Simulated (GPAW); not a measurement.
# Core-hole calculation of the O K edge in O on a N site in Cu3N, part 2 of 3

Aim: near-edge spectra at the defect, next to it and farther off in O on a N site in Cu3N.

GPAW 26.7.0; X-ray absorption from dipole matrix elements to empty bands, plane-wave PAW PBE.

So far. Step 3 (Ground state of the crystal): The mesh shows no gap, so the system is treated as a metal and the core electron is put at the Fermi level (neutral cell).

The database entry behind the starting cell differs from later determinations by our own check (0.1 to 0.3 % short, probably kX units), so it need not match the best structure at ambient conditions.

## (5) Spectrum with XCH, O atom 13

The holes are 6.6 Å apart. In GPAW the data set carries the hole's charge, so charge=0 means a charged cell and charge=-1 a neutral one. The excited electron is kept in the cell, where it fills the lowest empty states and screens the hole. After the field has converged, empty bands are computed with the density fixed and the dipole matrix elements are summed.

The absorber has 6 Cu at 1.94 Å (octahedral; the defect atom itself).

xas.py reads:

```python
import numpy as np
from ase import Atoms
from ase.parallel import parprint, paropen
from gpaw import GPAW, PW, FermiDirac, Mixer, MixerDif, setup_paths
from gpaw.test import gen
setup_paths.insert(0, '.')
gen('O', name='fch1s', xcname='PBE', corehole=(1, 0, 1), write_xml=True)
from gpaw.mpi import world
world.barrier()

atoms = Atoms('Cu12ON3',
    cell=[[3.807, 3.807, 3.807],
     [-3.807, 3.807, -3.807],
     [-3.807, 3.807, 3.807]],
    scaled_positions=[[0, 0.7456662, 0.2543338],
     [0.5, 0.25, 0.25],
     [0, 0.2543338, 0.7456662],
     [0.5, 0.75, 0.75],
     [0.2543338, 0.2543338, 0],
     [0.7456662, 0.7456662, 0],
     [0.25, 0.75, 0.5],
     [0.75, 0.25, 0.5],
     [0.2543338, 0, 0.7456662],
     [0.75, 0.5, 0.75],
     [0.25, 0.5, 0.25],
     [0.7456662, 0, 0.2543338],
     [0, 0, 0],
     [0.5, 0.5, 0],
     [0, 0.5, 0.5],
     [0.5, 0, 0.5]],
    magmoms=[0.0, 0.0, 0.0, 0.0, 0.0, 0.0, 0.0, 0.0, 0.0, 0.0, 0.0, 0.0, 0.5, 0.0, 0.0, 0.0],
    pbc=True)
atoms.calc = calc = GPAW(legacy_gpaw=True, mode=PW(450), xc='PBE', setups={12: 'fch1s'},
    kpts={'size': (4, 4, 4), 'gamma': True}, occupations=FermiDirac(0.1),
    charge=-1, mixer=MixerDif(0.05, 8, 50), maxiter=150,
    convergence={'density': 0.0001}, txt='scf.txt')
energy = atoms.get_potential_energy() + calc.get_reference_energy()
ef = calc.get_fermi_level()
out = dict(energy=energy, fermi=ef, forces=atoms.get_forces().tolist(), magmoms=atoms.get_magnetic_moments().tolist())
parprint(f'all-electron energy {energy:.4f} eV, Fermi level {ef:.4f} eV')
ev = np.array([[calc.get_eigenvalues(k, s) for k in range(len(calc.get_ibz_k_points()))] for s in range(calc.get_number_of_spins())])
out['homo'], out['lumo'], out['counts'] = ev[ev < ef].max(), ev[ev > ef].min(), sorted(set((ev < ef).sum((0, 2)).tolist()))
out['filled'] = (ev[:, 0] < ef).sum(1).tolist()

from ase.units import Ha
from gpaw.xas import dipole_matrix_elements
nb = int(calc.get_number_of_electrons() / 2) + 105
top, nb = nb, nb + 8 + nb // 12
nscf = calc.fixed_density(kpts={'size': (5, 5, 5), 'gamma': True}, nbands=nb,
    convergence={'bands': top, 'eigenstates': 1e-5}, maxiter=60, txt='nscf.txt')
cell = atoms.cell.array
ops = [cell.T @ U.T @ np.linalg.inv(cell.T) for U in nscf.wfs.kd.symmetry.op_scc]
E = np.arange(-6, 28, 0.1)
fwhm = np.interp(E, [4, 25], [0.9, 3.5])
Y, X, zero, highest = 0, 0, 1e9, 1e9
for spin in range(nscf.get_number_of_spins()):
    wfs = nscf.wfs
    A = dipole_matrix_elements(wfs.setups[12])
    eps = np.zeros((wfs.kd.nibzkpts, nb))
    d = np.zeros((3, A.shape[1], wfs.kd.nibzkpts, nb), complex)
    for kpt in wfs.kpt_u:
        if kpt.s == spin and 12 in kpt.P_ani:
            eps[kpt.k] = kpt.eps_n * Ha
            d[:, :, kpt.k] = (kpt.weight * wfs.nspins / 2) ** 0.5 * np.inner(A, kpt.P_ani[12])
    world.sum(eps)
    world.sum(d)
    T = np.einsum('amkn,bmkn->abkn', d, d.conj()).real
    T = sum(np.einsum('ai,ijkn,bj->abkn', R, T, R) for R in ops) / len(ops)
    empty = eps > ef
    zero, highest = min(zero, eps[empty].min()), min(highest, eps[:, top - 1].min())
    lines = [(eps, T, empty)] if spin == 0 else lines + [(eps, T, empty)]
for eps, T, empty in lines:
    f = np.einsum('aakn->akn', T).reshape(3, -1)
    x = eps.ravel() - zero
    w = np.interp(x, E, fwhm) / 2.35482
    g = np.exp(-0.5 * ((E[:, None] - x) / w) ** 2) / (w * (2 * np.pi) ** 0.5)
    Y = Y + (f * empty.ravel()) @ g.T
    X = X + (f * ~empty.ravel()) @ g.T
out.update(E=E.round(2).tolist(), xas=Y.tolist(), xes=X.tolist(), zero=zero, valid=highest - zero, nk=len(eps), nb=nb)
for i in range(0, len(E), 10):
    parprint(f'{E[i]:7.2f}', *(f'{v:10.3e}' for v in Y[:, i]))
import json
with paropen('out.json', 'w') as f:
    json.dump(out, f)
```

Run with:

```sh
$ OMP_NUM_THREADS=1 mpirun -n 4 gpaw python xas.py
```

Numbers of over 12 decimals in the logs are rounded to 6 here.

Output:

```text
Input parameters:
  charge: -1
  convergence: {density: 0.0001}
  kpts: {gamma: True,
         size: (4, 4, 4)}
  maxiter: 150
  mixer: {backend: pulay,
          beta: 0.05,
          method: difference,
          nmaxold: 8,
          weight: 50}
  mode: {ecut: 450.000000,
         name: pw}
  occupations: {fixmagmom: False,
                name: fermi-dirac,
                width: 0.1}
  setups: {12: fch1s}
  xc: PBE

Initialize ...

[... PAW data sets ...]

Reference energy: -546188.639975  # eV

Spin-polarized calculation.
Initial magnetic moment: 0.500000

[... convergence settings ...]
Symmetries present (total): 48
  [... symmetry matrices ...]

64 k-points: 4 x 4 x 4 Monkhorst-Pack grid + [1/8,1/8,1/8]
8 k-points in the irreducible part of the Brillouin zone
       k-points in crystal coordinates                weights
   0:     0.00000000    0.00000000    0.00000000          1/64
   1:     0.25000000    0.00000000    0.25000000         12/64
   2:     0.25000000    0.25000000   -0.25000000          2/64
   3:     0.25000000    0.25000000    0.25000000          6/64
   4:     0.50000000    0.25000000    0.00000000         24/64
   5:     0.50000000    0.50000000    0.00000000          6/64
   6:     0.50000000    0.50000000    0.25000000         12/64
   7:     0.50000000    0.50000000    0.50000000          1/64

Wave functions: Plane wave expansion
  Cutoff energy: 450.000 eV
  Number of coefficients (min, max): 4753, 4874
  Pulay-stress correction: 0.000000 eV/Ang^3 (de/decut=0.000000)
  Using FFTW library
  Wavefunction extrapolation:
    Improved wavefunction reuse through dual PAW basis

Occupation numbers: Fermi-Dirac:
  width: 0.1000  # eV

Eigensolver
   Davidson(niter=2)

Densities:
  Coarse grid: 35*35*35 grid
  Fine grid: 70*70*70 grid
  Total Charge: 0.000000

Density mixing:
  Method: difference
  Backend: pulay
  Linear mixing parameter: 0.05
  old densities: 8
  Width of damping distribution: 1.1
  Damping of long wavelength oscillations: 50

[... Hamiltonian set-up ...]
Number of atoms: 16
Number of atomic orbitals: 124
Number of bands in calculation: 97
Number of valence electrons: 154
Bands to converge: occupied

... initialized

Initializing position-dependent things.

Density initialized from atomic densities
Creating initial wave functions:
  97 bands from LCAO basis set

                Cu
                    Cu
            CuCu   N    Cu

         Cu        Cu

           Cu       Cu
         N    Cu   N
                  Cu
         Cu      O

Atomic positions and initial magnetic moments

Positions:
   0 Cu    -3.807000    3.807000   -1.870502    ( 0.0000,  0.0000,  0.0000)
   1 Cu     0.000000    3.807000    1.903500    ( 0.0000,  0.0000,  0.0000)
   2 Cu    -3.807000    3.807000    1.870502    ( 0.0000,  0.0000,  0.0000)
   3 Cu    -3.807000    7.614000    1.903500    ( 0.0000,  0.0000,  0.0000)
   4 Cu    -0.000000    1.936498   -0.000000    ( 0.0000,  0.0000,  0.0000)
   5 Cu    -0.000000    5.677502   -0.000000    ( 0.0000,  0.0000,  0.0000)
   6 Cu    -3.807000    5.710500    0.000000    ( 0.0000,  0.0000,  0.0000)
[...]
13 N      0.000000    3.807000    0.000000    ( 0.0000,  0.0000,  0.0000)
  14 N     -3.807000    3.807000    0.000000    ( 0.0000,  0.0000,  0.0000)
  15 N      0.000000    3.807000    3.807000    ( 0.0000,  0.0000,  0.0000)

Unit cell:
           periodic     x           y           z      points  spacing
  1. axis:    yes    3.807000    3.807000    3.807000    35     0.1538
  2. axis:    yes   -3.807000    3.807000   -3.807000    35     0.1538
  3. axis:    yes   -3.807000    3.807000    3.807000    35     0.1538

  Lengths:   6.593917   6.593917   6.593917
  Angles:   70.528779  70.528779 109.471221

Effective grid spacing dv^(1/3) = 0.1727

iter:   1  -113.969145                   +0.5069
[...]
iter:  15   -87.720430c  -4.77  -3.58    -0.1862
iter:  16   -87.720545c  -4.83  -3.74    -0.1868
iter:  17   -87.720205c  -5.18  -3.84    -0.1875
iter:  18   -87.720215c  -6.75  -4.38c   -0.1876
iter:  19   -87.720214c  -7.63c -4.47c   -0.1876

Converged after 19 iterations.

Dipole moment: (-0.000000, -0.000000, -0.000000) |e|*Ang

Total magnetic moment: (0.000000, 0.000000, -0.187612)
Local magnetic moments:
   0 Cu ( 0.000000,  0.000000, -0.007415)
   1 Cu ( 0.000000,  0.000000,  0.001586)
   2 Cu ( 0.000000,  0.000000, -0.007415)
   3 Cu ( 0.000000,  0.000000,  0.001586)
   4 Cu ( 0.000000,  0.000000, -0.007415)
   5 Cu ( 0.000000,  0.000000, -0.007415)
   6 Cu ( 0.000000,  0.000000,  0.001586)
   7 Cu ( 0.000000,  0.000000,  0.001586)
   8 Cu ( 0.000000,  0.000000, -0.007415)
   9 Cu ( 0.000000,  0.000000,  0.001586)
  10 Cu ( 0.000000,  0.000000,  0.001586)
  11 Cu ( 0.000000,  0.000000, -0.007415)
  12 O  ( 0.000000,  0.000000, -0.153353)
  13 N  ( 0.000000,  0.000000, -0.000928)
  14 N  ( 0.000000,  0.000000, -0.000928)
  15 N  ( 0.000000,  0.000000, -0.000928)

Energy contributions relative to reference atoms: (reference = -546188.639975)

Kinetic:        -35.205880
Potential:      +13.295434
External:        +0.000000
XC:             -66.975427
Entropy (-ST):   -0.083175
Local:           +1.207247
SIC:             +0.000000
--------------------------
Free energy:    -87.761802
Extrapolated:   -87.720214

Spin contamination: 0.485388 electrons
Showing only first 2 kpts
                      Up                     Down
 Kpt  Band  Eigenvalues  Occupancy  Eigenvalues  Occupancy
  0    75      4.58264    1.00000      4.57295    1.00000
  0    76      5.46347    0.99961      5.26888    0.99994
  0    77      5.73618    0.99400      5.72799    0.99447
  0    78      5.73755    0.99391      5.72905    0.99441

  1    75      4.83979    1.00000      4.82580    1.00000
  1    76      5.83233    0.98445      5.64967    0.99746
  1    77      6.45409    0.11207      6.42203    0.14814
  1    78      6.59792    0.02908      6.59140    0.03098

Fermi level: 6.24711

No gap
No difference between direct/indirect transitions

Forces in eV/Ang:
  0 Cu   -0.00000   -0.00000    1.28934
  1 Cu    0.00000    0.00000   -0.00000
  2 Cu    0.00000    0.00000   -1.28934
  3 Cu   -0.00000    0.00000   -0.00000
  4 Cu   -0.00000    1.28934    0.00000
  5 Cu    0.00000   -1.28934   -0.00000
  6 Cu    0.00000    0.00000    0.00000
[...]
13 N     0.00000    0.00000    0.00000
 14 N    -0.00000    0.00000    0.00000
 15 N     0.00000    0.00000    0.00000
Scalar-relativistic atomic PBE calculation for O (Oxygen, Z=8)
Core hole in 1s state (1s occupation: 1.0)
300 radial gridpoints.
|------------------------------------------------|
|------------------------------------------------|
[... the atom generator's iteration count ...]

Energy contributions:
-------------------------
Kinetic:      +54.482386
XC:            -6.221029
Potential:   -102.872811
-------------------------
Total:        -54.611454

state      eigenvalue         ekin         rmax
-----------------------------------------------
1s^1.0 :   -21.894578    30.998381        0.126
2s^2.0 :    -1.608483     4.112072        0.796
2p^4.0 :    -1.062351     3.814965        0.685
-----------------------------------------------
(units: Bohr and Hartree)

Generating PAW setup
Kinetic energy of the core from tauc = 31.023928
Cutoffs:
rc(s)=1.300
rc(p)=1.130
rc(d)=1.170
rc(vbar)=1.300
rc(comp)=1.260
rc(nct)=1.300

Kinetic energy of the core states: 30.998381
Charge: 1.0
Core electrons: 1.0
Valence electrons: 6.0
Pseudo-core charge: 0.000187
Shape function alpha=6.299
Pseudo-electron charge 5.288669
state    eigenvalue         norm
--------------------------------
2s(2) :    -1.608483     1.066038
*s    :    -0.608483
2p(4) :    -1.062351     0.789101
*p    :    -0.062351
*d    :     0.000000
--------------------------------

Diagonalizing with gridspacing h=0.050

state   all-electron     PAW
-------------------------------
2s:      -1.608483    -1.609927
2p:      -1.062351    -1.068630
*d:                   -0.061610
*f:                   -0.013338
-------------------------------
all-electron energy -546276.3602 eV, Fermi level 6.2471 eV
  -6.00  1.512e-60  1.512e-60  1.512e-60
  -5.00  5.277e-44  5.277e-44  5.277e-44
  -4.00  1.974e-30  1.974e-30  1.974e-30
  -3.00  7.959e-20  7.959e-20  7.959e-20
  -2.00  3.540e-12  3.540e-12  3.540e-12
  -1.00  2.003e-07  2.003e-07  2.003e-07
  -0.00  5.392e-05  5.392e-05  5.392e-05
[...]
25.00  6.448e-05  6.448e-05  6.448e-05
  26.00  6.809e-05  6.809e-05  6.809e-05
  27.00  8.089e-05  8.089e-05  8.089e-05
```

It took 3.5 min on 4 MPI ranks of Arm Neoverse V2, shared host; peak memory 0.58 GiB; 14 min of CPU time.

The O K spectrum, O atom 13, excited-electron core hole (neutral cell) (energy from the lowest empty level; intensity scaled to a mean of 1 over the first 20 eV):

| E (eV) | intensity |
| --- | --- |
| -2.0 | 0.00 |
| -0.5 | 0.04 |
| 1.0 | 3.59 |
| 2.5 | 1.44 |
| 4.0 | 0.85 |
| 5.5 | 1.69 |
| 7.0 | 0.50 |
| 8.5 | 0.20 |
| 10.0 | 0.38 |
| 11.5 | 0.72 |
| 13.0 | 1.08 |
| 14.5 | 1.28 |
| 16.0 | 1.02 |
| 17.5 | 0.76 |
| 19.0 | 0.61 |
| 20.5 | 0.54 |
| 22.0 | 0.53 |
| 23.5 | 0.51 |
| 25.0 | 0.46 |
| 26.5 | 0.53 |

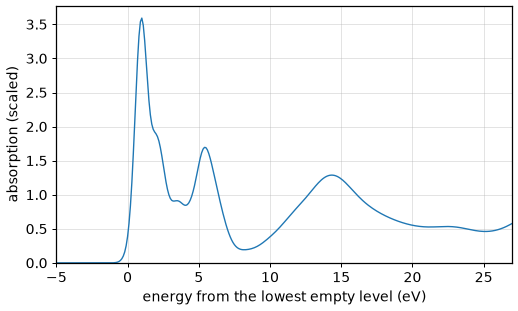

The O K edge, O atom 13, excited-electron core hole (neutral cell): main maxima at 1.0, 5.4 and 14.3 eV.

Main maxima below 24 eV (height): 1.0 eV (3.59), 5.4 eV (1.70) and 14.3 eV (1.29). A K edge sees empty p states on the absorber.

The total-energy difference is 531.96 eV. The functional leaves an error of a few eV in such absolute values.

## (6) Cell without a hole, the energy reference

The absorbing element, whose data set is made anew, changes for the next run, so it gets a reference energy of its own.

scf.py reads:

```python
import numpy as np
from ase import Atoms
from ase.parallel import parprint, paropen
from gpaw import GPAW, PW, FermiDirac, Mixer, MixerDif, setup_paths
from gpaw.test import gen
setup_paths.insert(0, '.')
gen('Cu', name='nch1s', xcname='PBE', corehole=(1, 0, 0), write_xml=True)
from gpaw.mpi import world
world.barrier()

atoms = Atoms('Cu12ON3',
    cell=[[3.807, 3.807, 3.807],
     [-3.807, 3.807, -3.807],
     [-3.807, 3.807, 3.807]],
    scaled_positions=[[0, 0.7456662, 0.2543338],
     [0.5, 0.25, 0.25],
     [0, 0.2543338, 0.7456662],
     [0.5, 0.75, 0.75],
     [0.2543338, 0.2543338, 0],
     [0.7456662, 0.7456662, 0],
     [0.25, 0.75, 0.5],
     [0.75, 0.25, 0.5],
     [0.2543338, 0, 0.7456662],
     [0.75, 0.5, 0.75],
     [0.25, 0.5, 0.25],
     [0.7456662, 0, 0.2543338],
     [0, 0, 0],
     [0.5, 0.5, 0],
     [0, 0.5, 0.5],
     [0.5, 0, 0.5]],
    magmoms=[0.0, 0.0, 0.0, 0.0, 0.0, 0.0, 0.0, 0.0, 0.0, 0.0, 0.0, 0.0, 0.5, 0.0, 0.0, 0.0],
    pbc=True)
atoms.calc = calc = GPAW(legacy_gpaw=True, mode=PW(450), xc='PBE', setups={0: 'nch1s'},
    kpts={'size': (4, 4, 4), 'gamma': True}, occupations=FermiDirac(0.1),
    charge=0, mixer=MixerDif(0.05, 8, 50), maxiter=150,
    convergence={'density': 0.0001}, txt='scf.txt')
energy = atoms.get_potential_energy() + calc.get_reference_energy()
ef = calc.get_fermi_level()
out = dict(energy=energy, fermi=ef, forces=atoms.get_forces().tolist(), magmoms=atoms.get_magnetic_moments().tolist())
parprint(f'all-electron energy {energy:.4f} eV, Fermi level {ef:.4f} eV')
ev = np.array([[calc.get_eigenvalues(k, s) for k in range(len(calc.get_ibz_k_points()))] for s in range(calc.get_number_of_spins())])
out['homo'], out['lumo'], out['counts'] = ev[ev < ef].max(), ev[ev > ef].min(), sorted(set((ev < ef).sum((0, 2)).tolist()))
out['filled'] = (ev[:, 0] < ef).sum(1).tolist()
import json
with paropen('out.json', 'w') as f:
    json.dump(out, f)
```

Run with:

```sh
$ OMP_NUM_THREADS=1 mpirun -n 4 gpaw python scf.py
```

Output:

```text
Input parameters:
  convergence: {density: 0.0001}
  kpts: {gamma: True,
         size: (4, 4, 4)}
  maxiter: 150
  mixer: {backend: pulay,
          beta: 0.05,
          method: difference,
          nmaxold: 8,
          weight: 50}
  mode: {ecut: 450.000000,
         name: pw}
  occupations: {fixmagmom: False,
                name: fermi-dirac,
                width: 0.1}
  setups: {0: nch1s}
  xc: PBE

[...]
*s    :     0.830641
4p(0) :    -0.025646     1.001365
*p    :     0.974354
3d(10):    -0.185175     0.276023
*d    :     0.814825
--------------------------------

Diagonalizing with gridspacing h=0.050

state   all-electron     PAW
-------------------------------
4s:      -0.169359    -0.169444
4p:      -0.025646    -0.025509
3d:      -0.185175    -0.185614
*f:                    0.070264
-------------------------------
all-electron energy -546808.3223 eV, Fermi level 6.2689 eV
[key lines of the parts left out:]
Converged after 18 iterations.
Dipole moment: (-0.000000, -0.000000, -0.000000) |e|*Ang
Free energy:    -64.931776
Fermi level: 6.26890
```

The job ended after 2.5 min (4 MPI ranks; peak memory 0.6 GiB).

Reference energy: -546808.322 eV with the cores included.

## (7) Spectrum with XCH, Cu atom 1

The holes are 6.6 Å apart. The excited electron is kept in the cell, where it fills the lowest empty states and screens the hole. After the field has converged, empty bands are computed with the density fixed and the dipole matrix elements are summed.

The absorber has 1 N at 1.87 Å and 1 O at 1.94 Å (linear; 1.9 Å from the defect atom).

xas.py, as its differences from that of step 5:

```diff
@@ -6,3 +6,3 @@
 setup_paths.insert(0, '.')
-gen('O', name='fch1s', xcname='PBE', corehole=(1, 0, 1), write_xml=True)
+gen('Cu', name='fch1s', xcname='PBE', corehole=(1, 0, 1), write_xml=True)
 from gpaw.mpi import world
@@ -32,3 +32,3 @@
     pbc=True)
-atoms.calc = calc = GPAW(legacy_gpaw=True, mode=PW(450), xc='PBE', setups={12: 'fch1s'},
+atoms.calc = calc = GPAW(legacy_gpaw=True, mode=PW(450), xc='PBE', setups={0: 'fch1s'},
     kpts={'size': (4, 4, 4), 'gamma': True}, occupations=FermiDirac(0.1),
@@ -53,3 +53,3 @@
 E = np.arange(-6, 28, 0.1)
-fwhm = np.interp(E, [4, 25], [0.9, 3.5])
+fwhm = np.interp(E, [4, 25], [1.55, 3.5])
 Y, X, zero, highest = 0, 0, 1e9, 1e9
@@ -57,3 +57,3 @@
     wfs = nscf.wfs
-    A = dipole_matrix_elements(wfs.setups[12])
+    A = dipole_matrix_elements(wfs.setups[0])
     eps = np.zeros((wfs.kd.nibzkpts, nb))
@@ -61,5 +61,5 @@
     for kpt in wfs.kpt_u:
-        if kpt.s == spin and 12 in kpt.P_ani:
+        if kpt.s == spin and 0 in kpt.P_ani:
             eps[kpt.k] = kpt.eps_n * Ha
-            d[:, :, kpt.k] = (kpt.weight * wfs.nspins / 2) ** 0.5 * np.inner(A, kpt.P_ani[12])
+            d[:, :, kpt.k] = (kpt.weight * wfs.nspins / 2) ** 0.5 * np.inner(A, kpt.P_ani[0])
     world.sum(eps)
```

Run with:

```sh
$ OMP_NUM_THREADS=1 mpirun -n 4 gpaw python xas.py
```

Output:

```text
Input parameters:
  charge: -1
  convergence: {density: 0.0001}
  kpts: {gamma: True,
         size: (4, 4, 4)}
  maxiter: 150
  mixer: {backend: pulay,
          beta: 0.05,
          method: difference,
          nmaxold: 8,
          weight: 50}
  mode: {ecut: 450.000000,
         name: pw}
  occupations: {fixmagmom: False,
                name: fermi-dirac,
                width: 0.1}
  setups: {0: fch1s}
  xc: PBE
[...]
4s:      -0.505388    -0.505531
4p:      -0.286135    -0.286235
3d:      -0.734416    -0.734846
*f:                   -0.019789
-------------------------------
all-electron energy -537827.9811 eV, Fermi level 6.3900 eV
  -6.00  9.517e-27  9.517e-27  5.715e-27
  -5.00  3.854e-21  3.854e-21  2.179e-21
  -4.00  1.583e-16  1.583e-16  8.453e-17
  -3.00  6.683e-13  6.683e-13  3.349e-13
[...]
26.00  2.716e-07  2.716e-07  3.057e-07
  27.00  2.610e-07  2.610e-07  2.864e-07
[key lines of the parts left out:]
Converged after 19 iterations.
Dipole moment: (-0.000000, -0.000000, -0.216607) |e|*Ang
Free energy:   -101.851739
Fermi level: 6.38999
```

Elapsed: 6.4 min, on 4 MPI ranks; peak memory 0.93 GiB.

The Cu K spectrum, Cu atom 1, excited-electron core hole (neutral cell) (energy from the lowest empty level; intensity scaled to a mean of 1 over the first 20 eV):

```
E (eV)  isotropic  ε ∥ x  ε ∥ z
  -2.0       0.00   0.00   0.00
  -0.5       0.12   0.15   0.05
   1.0       0.59   0.81   0.13
   2.5       0.61   0.85   0.12
   4.0       0.52   0.70   0.17
   5.5       0.85   1.18   0.19
   7.0       1.09   1.54   0.19
   8.5       0.86   1.11   0.35
  10.0       1.03   1.10   0.90
  11.5       1.19   1.02   1.53
  13.0       1.22   0.77   2.10
  14.5       1.28   0.70   2.45
  16.0       1.27   0.88   2.03
  17.5       1.30   1.23   1.43
  19.0       1.26   1.25   1.29
  20.5       1.16   1.14   1.21
  22.0       1.09   1.04   1.17
  23.5       0.99   0.92   1.13
  25.0       0.88   0.83   0.97
  26.5       0.79   0.76   0.84
```

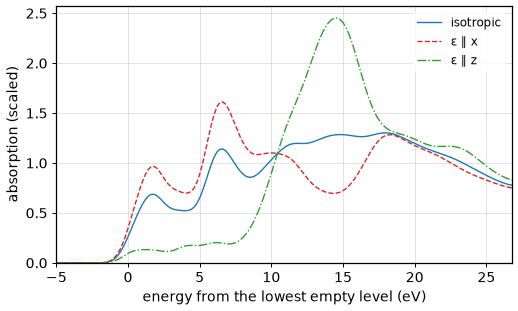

The Cu K edge, Cu atom 1, excited-electron core hole (neutral cell): main maxima at 6.6, 14.8 and 18.0 eV.

Main maxima below 26 eV (height): 1.8 eV (0.69), 6.6 eV (1.14), 14.8 eV (1.29) and 18.0 eV (1.30). 

The total-energy difference is 8980.34 eV. The tabulated edge of the element is 8979 eV. The functional leaves an error of a few eV in such absolute values.

(Part 2 of 3 ends here.)

[Banner, clock and machine lines of the logs are left out without a mark of their own.]

[Logs are printed without paths, hosts, clocks, repeated set-up lines and the standing remarks that a program may print on its own settings, such as how far it seeks lower states.]

[Hosts, paths, dates, database ids (printed as entryN), source tags and the programs' standing remarks are cut or masked in the printed files.]

[Lists of maxima count a maximum above −3 eV only where it reaches 4 % of the highest in the window and stands out from its surroundings by 2 % of it (1.5 % where it reaches 55 %); shoulders and weaker maxima are passed over, and of the rest the first, up to two pre-edge ones and the few strongest are named.]
